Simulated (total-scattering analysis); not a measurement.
# G(r) of glassy 88SiO₂–12BaO (mol %)

The sample is glassy 88SiO₂–12BaO (mol %) at 300 K, 899 atoms in a periodic box. The method: classical molecular dynamics, Morse and Coulomb pair potential with partial charges (Pedone, Malavasi, Menziani, Cormack and Segre, J. Phys. Chem. B 110, 11780 (2006)). The density is 2.80 g/cm³. All curves are averages over 8.0 ps. How it was made: 899 atoms placed at random at 2.66 g/cm³, melted at 3500 K for 8 ps, cooled at 200 K/ps. So fast a quench leaves no time for crystals.

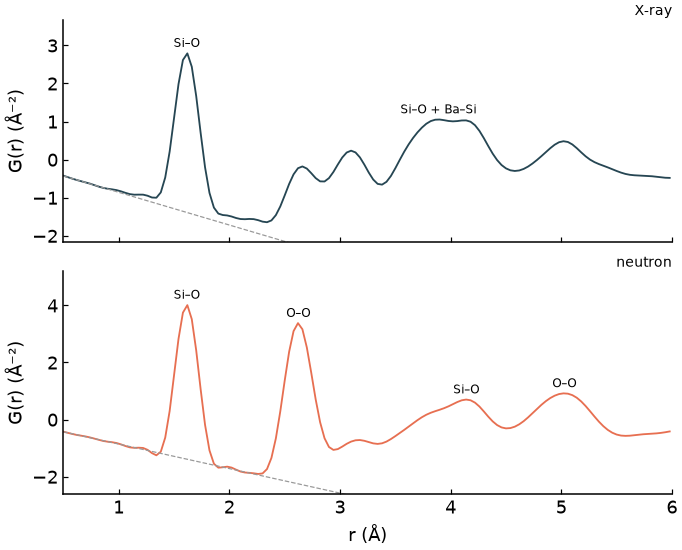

In the X-ray curve the peak at 1.61 Å comes mainly from Si–O pairs and that at 3.89 Å from Si–O and Ba–Si pairs together. In the neutron curve the peak at 1.61 Å comes mainly from Si–O pairs, that at 2.62 Å from O–O pairs, that at 4.14 Å from Si–O pairs and that at 5.03 Å from O–O pairs. X-rays bring out Ba–Si (14 % of their weight at Q = 0, 2 % for neutrons), neutrons O–O (52 % against 20 %). The dashed line is −4πρ₀r, with 0.0684 atoms per Å³; G(r) runs along it at small r, where there are no pairs. The curves include the broadening of a measurement up to Q = 25 Å⁻¹ with a Lorch window.

Unless a measurement is named, the values are calculated.

Measured cost: 89 s on 1 thread of Intel Xeon Platinum 8488C (Sapphire Rapids), shared host (LAMMPS, dynamics of 19623 steps in all, Ba37Si275O587, 899 atoms).
